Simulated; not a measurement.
# The crystal structure of BaS₃

BaS₃, tetragonal, space group P4̄2₁m (No. 113); a = 6.713 Å and c = 4.043 Å. The picture shows the structure after relaxing cell and atoms with LDA.

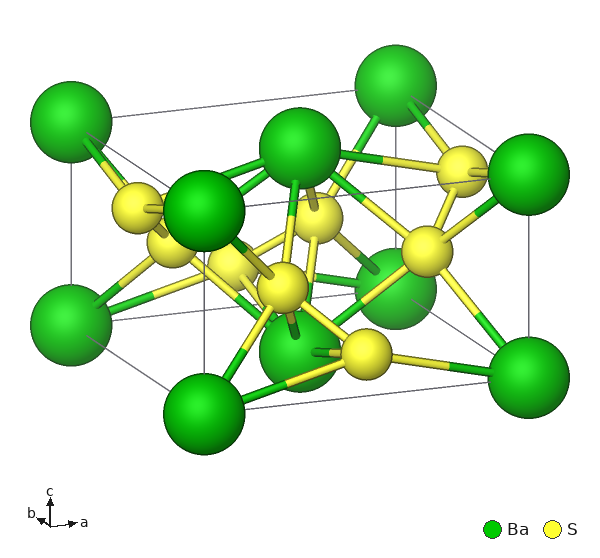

An atom on a face belongs half to this cell, one on an edge a quarter and one at a corner an eighth, since the neighbouring cells share it. That gives:

| element | place | drawn | share of each | atoms |
| --- | --- | --- | --- | --- |
| Ba | at a corner | 8 | 1/8 | 1 |
| Ba | on a face | 2 | 1/2 | 1 |
| S | on a face | 4 | 1/2 | 2 |
| S | inside | 4 | 1 | 4 |

So the cell holds 2 Ba and 6 S, which is two formula units of BaS₃.

Its volume is 182.20 Å³ and the atoms in it weigh 467.01 u, so the density is 467.01 × 1.6605 / 182.20 = 4.26 g/cm³.

The structure is taken as given: this run doesn't tell whether it is the form that the compound takes at room conditions.

Measured cost: 56 s on 1 thread of Arm Neoverse V2, shared host (cell relaxation, LDA, BaS3, 8 atoms, k-mesh 4×4×6, cutoff 420 eV).
